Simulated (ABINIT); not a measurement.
## CdS: band-structure run (part 1 of 4)

The run: band-structure run of CdS (P6₃mc, 4 atoms in the cell). Method and program: Kohn-Sham DFT of a periodic cell, TB-mBJ, HGH LDA, no spin polarisation (ABINIT 10.8.3).

The structure derives from an entry of the Crystallography Open Database.

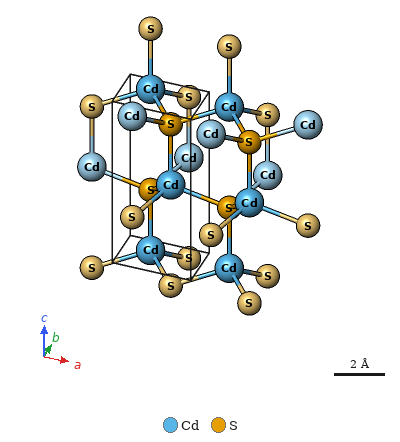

The structure (ball-and-stick view of the cell of the calculation, repeated 2 × 1 × 1, seen slightly off an axis; neighbours outside the cell are drawn fainter).

Input file:
```
ndtset 2

pp_dirpath "./"
pseudos "Cd.hgh, S.hgh"

acell 3*1.0 Angstrom
rprim
     4.1500000000     0.0000000000     0.0000000000
    -2.0750000000     3.5940054257     0.0000000000
     0.0000000000     0.0000000000     6.7370000000
ntypat 2
znucl 48 16
natom 4
typat 1 1 2 2
xred
     0.6666666667     0.3333333333     0.5000000000
     0.3333333333     0.6666666667     0.0000000000
     0.6666666667     0.3333333333     0.8750000000
     0.3333333333     0.6666666667     0.3750000000

ecut 34.0

ixc -208012
usekden 1

occopt 3
tsmear 0.05 eV

nstep 100
diemix 0.3
optforces 0
optstress 0

iomode 3
prtwf 0
prteig 0
prtebands 0
enunit 1
prtden1 1
prtkden1 1

kptopt1 1
ngkpt1 5 5 3
nshiftk1 1
shiftk1 0.0 0.0 0.0
nband1 12
tolvrs1 1.0e-9

iscf2 -2
getden2 1
getkden2 1
nband2 18
nbdbuf2 4
tolwfr2 1.0e-11
kptopt2 -7
ndivsm2 5
prteig2 1
prtvol2 -3
kptbounds2
     0.0000000000     0.0000000000     0.0000000000
     0.5000000000     0.0000000000     0.0000000000
     0.3333333333     0.3333333333     0.0000000000
     0.0000000000     0.0000000000     0.0000000000
     0.0000000000     0.0000000000     0.5000000000
     0.5000000000     0.0000000000     0.5000000000
     0.3333333333     0.3333333333     0.5000000000
     0.0000000000     0.0000000000     0.5000000000
```

Hardware: 1 thread of AMD EPYC (Zen 5), 16 GiB of memory available, shared host.

Command:
```bash
abinit run.abi > log 2>&1
```

The program's output:
```
.Version 10.8.3 of ABINIT
 DATASET    1 : space group P6_3 m c (#186); Bravais hP (primitive hexag.)
================================================================================
 Values of the parameters that define the memory need for DATASET  1.
     intxc =       0    ionmov =       0      iscf =       7    lmnmax =       6
     lnmax =       6     mgfft =      72  mpssoang =       3    mqgrid =    3342
     natom =       4  nloc_mem =       1    nspden =       1   nspinor =       1
    nsppol =       1      nsym =      12    n1xccc =       0    ntypat =       2
    occopt =       3   xclevel =       2
       mpw =        6431          nfft =      145800          nkpt =          10
================================================================================
================================================================================

 DATASET    2 : space group P6_3 m c (#186); Bravais hP (primitive hexag.)
================================================================================
 Values of the parameters that define the memory need for DATASET  2.
     intxc =       0    ionmov =       0      iscf =      -2    lmnmax =       6
     lnmax =       6     mgfft =      72  mpssoang =       3    mqgrid =    3342
     natom =       4  nloc_mem =       1    nspden =       1   nspinor =       1
    nsppol =       1      nsym =      12    n1xccc =       0    ntypat =       2
    occopt =       3   xclevel =       2
       mpw =        6465          nfft =      145800          nkpt =          56
================================================================================
================================================================================

--------------------------------------------------------------------------------
------------- Echo of variables that govern the present computation ------------
--------------------------------------------------------------------------------
 -outvars: echo values of preprocessed input variables --------
            acell      1.8897261259E+00  1.8897261259E+00  1.8897261259E+00 Bohr
              amu      1.12411000E+02  3.20660000E+01
           diemix      3.00000000E-01
             ecut      3.40000000E+01 Hartree
           enunit           1
           getden1          0
           getden2          1
          getkden1          0
          getkden2          1
             iscf1          7
             iscf2         -2
              ixc     -208012
           jdtset        1    2
           kptopt1          1
           kptopt2         -7
         kptrlatt        5    0    0      0    5    0      0    0    3
          kptrlen1     3.81932547E+01
          kptrlen2     3.00000000E+01
            natom           4
            nband1         12
            nband2         18
           nbdbuf1          0
           nbdbuf2          4
           ndtset           2
           ndivsm1          0
           ndivsm2          5
            ngfft          45      45      72
             nkpt1         10
             nkpt2         56
            nstep         100
             nsym          12
           ntypat           2
           occopt           3
        optforces           0
        optstress           0
        prtebands           0
           prteig1          0
           prteig2          1
          prtkden           1
           prtvol1          0
           prtvol2         -3
            prtwf           0
            rprim      4.1500000000E+00  0.0000000000E+00  0.0000000000E+00
                      -2.0750000000E+00  3.5940054257E+00  0.0000000000E+00
                       0.0000000000E+00  0.0000000000E+00  6.7370000000E+00
           shiftk1     0.00000000E+00  0.00000000E+00  0.00000000E+00
           shiftk2     5.00000000E-01  5.00000000E-01  5.00000000E-01
          spgroup         186
           tolvrs1     1.00000000E-09
           tolvrs2     0.00000000E+00
           tolwfr1     0.00000000E+00
           tolwfr2     1.00000000E-11
           tsmear      1.83746611E-03 Hartree
            typat      1  1  2  2
          usekden           1
           xangst      2.0750000000E+00  1.1980018086E+00  3.3685000000E+00
                       5.4988127893E-16  2.3960036171E+00  0.0000000000E+00
                       2.0750000000E+00  1.1980018086E+00  5.8948750000E+00
                       5.4988127893E-16  2.3960036171E+00  2.5263750000E+00
            xcart      3.9211817113E+00  2.2638953165E+00  6.3655424551E+00
                       1.0391250189E-15  4.5277906331E+00  0.0000000000E+00
                       3.9211817113E+00  2.2638953165E+00  1.1139699296E+01
                       1.0391250189E-15  4.5277906331E+00  4.7741568413E+00
             xred      6.6666666667E-01  3.3333333333E-01  5.0000000000E-01
                       3.3333333333E-01  6.6666666667E-01  0.0000000000E+00
                       6.6666666667E-01  3.3333333333E-01  8.7500000000E-01
                       3.3333333333E-01  6.6666666667E-01  3.7500000000E-01
            znucl       48.00000   16.00000

================================================================================

 chkinp: Checking input parameters for consistency, jdtset=   1.

 chkinp: Checking input parameters for consistency, jdtset=   2.

================================================================================
== DATASET  1 ==================================================================

--- !DatasetInfo
iteration_state: {dtset: 1, }
dimensions: {natom: 4, nkpt: 10, mband: 12, nsppol: 1, nspinor: 1, nspden: 1, mpw: 6431, }
cutoff_energies: {ecut:  34.0, pawecutdg:  -1.0, }
electrons: {nelect:   1.60000000E+01, charge:   0.00000000E+00, occopt:   3.00000000E+00, tsmear:   1.83746611E-03, }
meta: {optdriver: 0, ionmov: 0, optcell: 0, iscf: 7, paral_kgb: 0, }
...

 Real(R)+Recip(G) space primitive vectors, cartesian coordinates (Bohr,Bohr^-1):
 R(1)=  7.8423634  0.0000000  0.0000000  G(1)=  0.1275126  0.0736194  0.0000000
 R(2)= -3.9211817  6.7916859  0.0000000  G(2)=  0.0000000  0.1472388  0.0000000
 R(3)=  0.0000000  0.0000000 12.7310849  G(3)=  0.0000000  0.0000000  0.0785479
 Unit cell volume ucvol=  6.7809411E+02 bohr^3
 Angles (23,13,12)=  9.00000000E+01  9.00000000E+01  1.20000000E+02 degrees

 getcut: wavevector=  0.0000  0.0000  0.0000  ngfft=  45  45  72
         ecut(hartree)=     34.000   => boxcut(ratio)=   2.13748

--- Pseudopotential description ------------------------------------------------
- pspini: atom type   1  psp file is ./Cd.hgh
    3    1    2    0      2001   0.00000      pspcod,pspxc,lmax,lloc,mmax,r2well

 pspatm : COMMENT -
  the projectors are not normalized,
  so that the KB energies are not consistent with
  definition in PRB44, 8503 (1991).
  However, this does not influence the results obtained hereafter.

- pspini: atom type   2  psp file is ./S.hgh
    3    1    1    0      2001   0.00000      pspcod,pspxc,lmax,lloc,mmax,r2well

 pspatm : COMMENT -
  the projectors are not normalized,
  so that the KB energies are not consistent with
  definition in PRB44, 8503 (1991).
  However, this does not influence the results obtained hereafter.

  -9.59472233E+01                                ecore*ucvol(ha*bohr**3)
--------------------------------------------------------------------------------

================================================================================

--- !BeginCycle
iteration_state: {dtset: 1, }
solver: {iscf: 7, nstep: 100, nline: 4, wfoptalg: 0, }
tolerances: {tolvrs: 1.00E-09, }
...

     iter   Etot(hartree)      deltaE(h)  residm     vres2
 ETOT  1  -17.442780447596    -1.744E+01 2.038E-02 3.159E+03
 ETOT  2  -17.710319812185    -2.675E-01 1.042E-03 1.739E+03
 ETOT  3  -18.027987913135    -3.177E-01 1.236E-03 3.223E+02
 ETOT  4  -18.017883332393     1.010E-02 1.284E-03 2.212E+02
 ETOT  5  -18.008971809931     8.912E-03 3.008E-04 2.611E+01
 ETOT  6  -18.014142490142    -5.171E-03 5.941E-04 3.105E+01
 ETOT  7  -18.005896633816     8.246E-03 4.159E-05 1.341E+01
 ETOT  8  -18.005810419936     8.621E-05 5.880E-05 1.335E+01
 ETOT  9  -18.004755731220     1.055E-03 6.855E-06 1.131E+01
 ETOT 10  -18.004686135544     6.960E-05 5.363E-06 8.151E+00
 ETOT 11  -17.999672591340     5.014E-03 4.827E-06 2.271E+01
 ETOT 12  -18.000473883756    -8.013E-04 3.296E-06 9.531E+00
 ETOT 13  -18.000881102657    -4.072E-04 2.119E-06 2.959E+00
 ETOT 14  -18.000916280854    -3.518E-05 8.859E-07 2.316E+00
 ETOT 15  -18.001326442511    -4.102E-04 5.505E-07 1.867E-01
 ETOT 16  -18.001592908071    -2.665E-04 3.952E-07 2.993E-03
 ETOT 17  -18.001832378442    -2.395E-04 1.531E-07 8.491E-04
 ETOT 18  -18.001893159864    -6.078E-05 2.180E-07 1.982E-04
 ETOT 19  -18.001947783570    -5.462E-05 5.457E-08 9.029E-05
 ETOT 20  -18.001963618813    -1.584E-05 8.884E-08 1.437E-05
 ETOT 21  -18.001997018960    -3.340E-05 2.330E-08 2.066E-06
 ETOT 22  -18.001997430163    -4.112E-07 3.630E-08 8.826E-07
 ETOT 23  -18.002000570260    -3.140E-06 9.459E-09 1.915E-07
 ETOT 24  -18.002000646465    -7.620E-08 1.476E-08 5.510E-08
 ETOT 25  -18.002000910339    -2.639E-07 3.870E-09 1.165E-08
 ETOT 26  -18.002001138766    -2.284E-07 6.035E-09 2.899E-09
 ETOT 27  -18.002001186374    -4.761E-08 1.583E-09 1.859E-09
 ETOT 28  -18.002001175988     1.039E-08 2.463E-09 1.668E-10

 At SCF step   28       vres2   =  1.67E-10 < tolvrs=  1.00E-09 =>converged.

Result for kinetic energy density :

--------------------------------------------------------------------------------
 Total kinetic energy density [Ha/Bohr^3]
)     Maximum=    2.8401E-01  at reduced coord.    0.6667    0.3333    0.8333
)     Minimum=    1.2580E-04  at reduced coord.    0.3333    0.6667    0.0000
   Integrated=    8.7596E+00
--------------------------------------------------------------------------------

--- !ResultsGS
iteration_state: {dtset: 1, }
comment   : Summary of ground state results
lattice_vectors:
- [  7.8423634,   0.0000000,   0.0000000, ]
- [ -3.9211817,   6.7916859,   0.0000000, ]
- [  0.0000000,   0.0000000,  12.7310849, ]
lattice_lengths: [   7.84236,    7.84236,   12.73108, ]
lattice_angles: [ 90.000,  90.000, 120.000, ] # degrees, (23, 13, 12)
lattice_volume:   6.7809411E+02
convergence: {deltae:  1.039E-08, res2:  1.668E-10, residm:  2.463E-09, diffor:  0.000E+00, }
etotal    :  -1.80020012E+01
entropy   :   0.00000000E+00
fermie    :   1.06155987E-01
cartesian_stress_tensor: null
pressure_GPa: null
xred      :
- [  6.6667E-01,   3.3333E-01,   5.0000E-01, Cd]
- [  3.3333E-01,   6.6667E-01,   0.0000E+00, Cd]
- [  6.6667E-01,   3.3333E-01,   8.7500E-01,  S]
- [  3.3333E-01,   6.6667E-01,   3.7500E-01,  S]
cartesian_forces: null
force_length_stats: {min: null, max: null, mean: null, }
...

 Integrated electronic density in atomic spheres:
 ------------------------------------------------
 Atom  Sphere_radius  Integrated_density
    1        2.00000          0.29795069
    2        2.00000          0.29795069
    3        2.00000          3.95957183
    4        2.00000          3.95957183
================================================================================

 ----iterations are completed or convergence reached----

 Mean square residual over all n,k,spin=   20.727E-12; max=  24.627E-10
 reduced coordinates (array xred) for    4 atoms
       0.666666666667      0.333333333333      0.500000000000
       0.333333333333      0.666666666667      0.000000000000
       0.666666666667      0.333333333333      0.875000000000
       0.333333333333      0.666666666667      0.375000000000
 rms dE/dt=  0.0000E+00; max dE/dt=  0.0000E+00; dE/dt below (all hartree)
    1       0.000000000000      0.000000000000      0.000000000000
    2       0.000000000000      0.000000000000      0.000000000000
    3       0.000000000000      0.000000000000      0.000000000000
    4       0.000000000000      0.000000000000      0.000000000000

 cartesian coordinates (angstrom) at end:
    1      2.07500000000000     1.19800180856667     3.36850000000000
    2      0.00000000000000     2.39600361713333     0.00000000000000
    3      2.07500000000000     1.19800180856667     5.89487500000000
    4      0.00000000000000     2.39600361713333     2.52637500000000
 length scales=  1.889726125908  1.889726125908  1.889726125908 bohr
              =  1.000000000000  1.000000000000  1.000000000000 angstroms
 Fermi (or HOMO) energy (eV) =   2.88865   Average Vxc (eV)=  -6.68826
 Eigenvalues (   eV  ) for nkpt=  10  k points:
 kpt#   1, nband= 12, wtk=  0.01333, kpt=  0.0000  0.0000  0.0000 (reduced coord)
 -10.47703   -9.71452   -2.45159    0.46873    0.46873    1.03721    1.07252    1.07252
   4.37968    5.65960    8.81111    8.81111
 prteigrs : prtvol=0 or 1, do not print more k-points.

--- !EnergyTerms
iteration_state     : {dtset: 1, }
comment             : Components of total free energy in Hartree
kinetic             :  8.75956880838201E+00
hartree             :  4.62871556034456E+00
xc                  : -7.78862455422961E-01
Ewald energy        : -1.82888442269504E+01
psp_core            : -1.41495437483469E-01
local_psp           : -1.60015097547927E+01
non_local_psp       :  3.82042632993485E+00
internal            : -1.80020011759881E+01
'-kT*entropy'       :  1.22807553416953E-15
total_energy        : -1.80020011759881E+01
total_energy_eV     : -4.89859407200418E+02
band_energy         : -1.68530930203829E+00
...

================================================================================
== DATASET  2 ==================================================================

--- !DatasetInfo
iteration_state: {dtset: 2, }
dimensions: {natom: 4, nkpt: 56, mband: 18, nsppol: 1, nspinor: 1, nspden: 1, mpw: 6465, }
cutoff_energies: {ecut:  34.0, pawecutdg:  -1.0, }
electrons: {nelect:   1.60000000E+01, charge:   0.00000000E+00, occopt:   3.00000000E+00, tsmear:   1.83746611E-03, }
meta: {optdriver: 0, ionmov: 0, optcell: 0, iscf: -2, paral_kgb: 0, }
...

 mkfilename : getden/=0, take file _DEN from output of DATASET   1.

 mkfilename : getkden/=0, take file _KDEN from output of DATASET   1.

 Real(R)+Recip(G) space primitive vectors, cartesian coordinates (Bohr,Bohr^-1):
 R(1)=  7.8423634  0.0000000  0.0000000  G(1)=  0.1275126  0.0736194  0.0000000
 R(2)= -3.9211817  6.7916859  0.0000000  G(2)=  0.0000000  0.1472388  0.0000000
 R(3)=  0.0000000  0.0000000 12.7310849  G(3)=  0.0000000  0.0000000  0.0785479
 Unit cell volume ucvol=  6.7809411E+02 bohr^3
 Angles (23,13,12)=  9.00000000E+01  9.00000000E+01  1.20000000E+02 degrees
```

Cost: the TB-mBJ band structure behind this (4 atoms in its input) took 4 min of wall time on one thread of AMD EPYC 9R45 (Zen 5). The machine was shared, so the time is rough.
